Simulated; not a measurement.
## Single-point calculation, with input and output: C$_{7}$H$_{12}$O

- system: C$_{7}$H$_{12}$O, SMILES COC1=CCCCC1
- method: RKS PBE0-D4/def2-TZVPP

The geometry comes from this level: PBE0-D4/def2-TZVP.

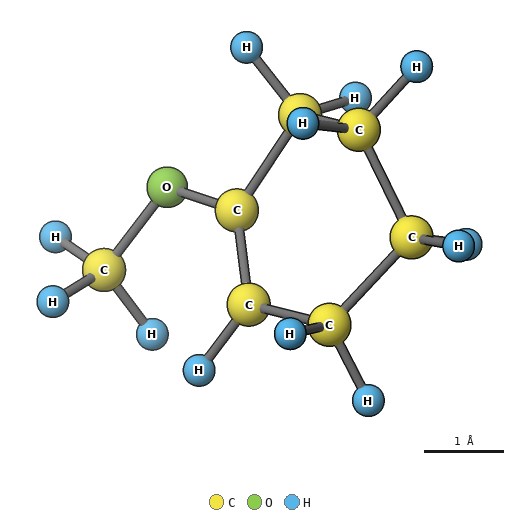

*The structure as given in the input (ball-and-stick view, seen at a tilt).*

Bond lengths as drawn: C–C 1.33 to 1.52 Å, C–H 1.08 to 1.10 Å and C–O 1.36 to 1.40 Å.

## Key numbers

```csv
quantity,value
outcome,converged
total energy,−9494.2460 eV
mean-field energy,−9493.8377 eV
dispersion energy,−0.4082 eV
SCF solution under orbital rotations,stable
HOMO,−6.10 eV
LUMO,1.02 eV
hardware,"2 CPU threads and a GPU, shared host"
wall time,3.4 s (CPU time 3.9 s)
peak memory,0.94 GiB
```

## The input
```yaml
crystal:
  periodic: [false, false, false]
  atoms:
    - {symbol: C, position_ang: [-1.348265, -1.318160, 2.348914]}
    - {symbol: O, position_ang: [-0.362592, -0.359184, 2.066381]}
    - {symbol: C, position_ang: [-0.089932, -0.112456, 0.760644]}
    - {symbol: C, position_ang: [-0.656513, -0.725893, -0.280829]}
    - {symbol: C, position_ang: [-0.327814, -0.371944, -1.700280]}
    - {symbol: C, position_ang: [0.416374, 0.950500, -1.810288]}
    - {symbol: C, position_ang: [1.523593, 1.026931, -0.772500]}
    - {symbol: C, position_ang: [0.944701, 0.958329, 0.632055]}
    - {symbol: H, position_ang: [-1.440426, -1.357578, 3.433388]}
    - {symbol: H, position_ang: [-2.312789, -1.038592, 1.909838]}
    - {symbol: H, position_ang: [-1.062398, -2.307164, 1.972955]}
    - {symbol: H, position_ang: [-1.384867, -1.512378, -0.123202]}
    - {symbol: H, position_ang: [-1.250432, -0.329121, -2.289259]}
    - {symbol: H, position_ang: [0.273196, -1.172141, -2.154376]}
    - {symbol: H, position_ang: [-0.285683, 1.776294, -1.645744]}
    - {symbol: H, position_ang: [0.820813, 1.073420, -2.818797]}
    - {symbol: H, position_ang: [2.107931, 1.943350, -0.890250]}
    - {symbol: H, position_ang: [2.214545, 0.189328, -0.921711]}
    - {symbol: H, position_ang: [1.728029, 0.768297, 1.372029]}
    - {symbol: H, position_ang: [0.492517, 1.918168, 0.911041]}
basis:
  gaussian: {orbitals: def2-TZVPP}
hamiltonian: {xc: pbe0, dispersion: d4}
output: {orbitals: {seedname: orbitals}}
```

Launch command:
```bash
dft run in.yaml --threads 2 --pin off --events-out ev --progress --plain --max-ram 22528MiB --backend cuda --devices 0, --max-vram 18GiB
```

## Output
```
Functional definition: PBE0
  name "PBE0"
  cite "Adamo & Barone, J. Chem. Phys. 110, 6158 (1999) doi:10.1063/1.478522"
  cite "Perdew, Burke & Ernzerhof, Phys. Rev. Lett. 77, 3865 (1996) doi:10.1103/PhysRevLett.77.3865"
  parent pbe
  parameter a = 0.25
  parameter kappa = 0.804
  parameter beta = 0.06672455060314922
  exchange = (1 - a)*pbe_x(kappa = kappa, mu = beta*pi^2/3) + a*exact_x
  correlation = pbe_c(beta = beta)
2119 factors; their error is unknown
mean field evaluation 1: about -9480.0594 eV, gradient 7.7e1 eV
mean field evaluation 2: about -9472.8155 eV, gradient 9.3e1 eV
mean field evaluation 4: about -9493.8088 eV, gradient 4.9e0 eV
mean field evaluation 8: about -9493.8605 eV, gradient 2.4e-1 eV
mean field evaluation 16: about -9493.8377 eV, gradient 4.9e-4 eV
mean field -9493.83770277 eV, -348.8921004225 hartree, gradient 6.2e-5 eV, S^2 0.000000; 0 other end points of the search recorded, 0 dependent functions left out
reference -9493.83774375 eV, -348.8921019285 hartree; 31, 31 occupied and 385, 385 virtual orbitals, 2119 factors
Total energy: -9494.24597986 eV, -348.9071043288 hartree
```

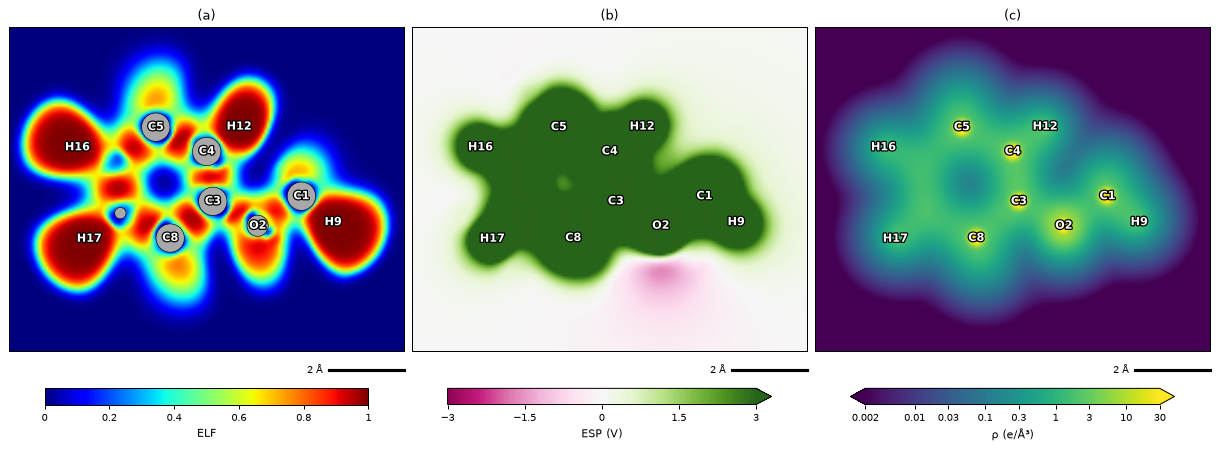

*(a) electron localisation function; (b) molecular electrostatic potential; (c) total electron density on the plane of atoms C4, C3 and C8. Grey discs, where drawn, cover atomic cores.*

Atoms in the plane: C, O and H. C–C (1.33 Å): ρ is about 2.4 e/Å³ halfway; the ELF peaks at about 0.95 between the atoms (a multiple bond by its length, whose ELF region spreads away from the axis). C–O (1.40 Å): ρ is about 2.1 e/Å³ halfway, with its minimum of 1.8 e/Å³ about 0.5 Å from C; the ELF peaks at about 0.90 between the atoms, which marks a shared but strongly polarised pair.

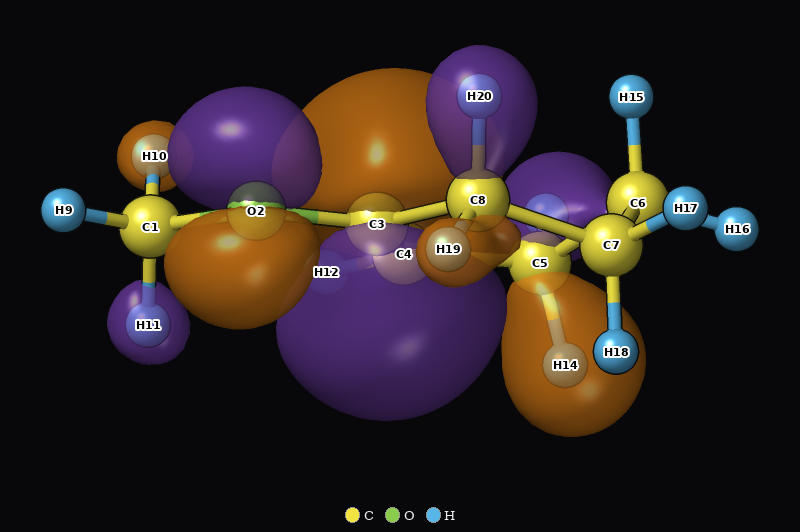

*The HOMO at ±0.08 Å⁻³ᐟ² (orange and purple are the two phases), seen from the side.*

Its weight (Hirshfeld) is mainly on C4 (35 %), C3 (20 %) and O2 (15 %). Its energy is −6.10 eV.

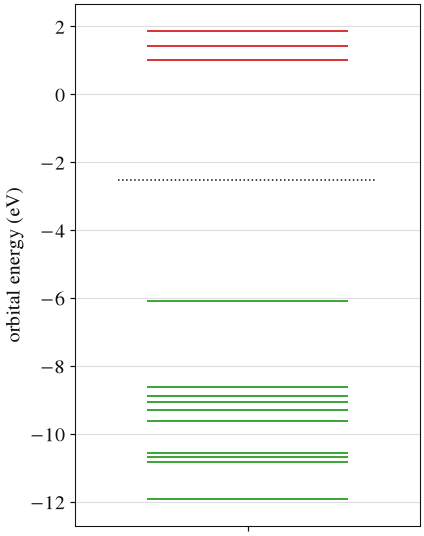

*Orbital energies near the frontier; the dotted line parts filled from empty levels, and levels within 0.02 eV of each other stand side by side.*

Highest filled −6.10 eV, lowest empty 1.02 eV, 7.12 eV apart.

Hardware: one NVIDIA H100 GPU, with 2 threads of AMD EPYC 7R13. The machine and GPU were shared, and the program was a development build.
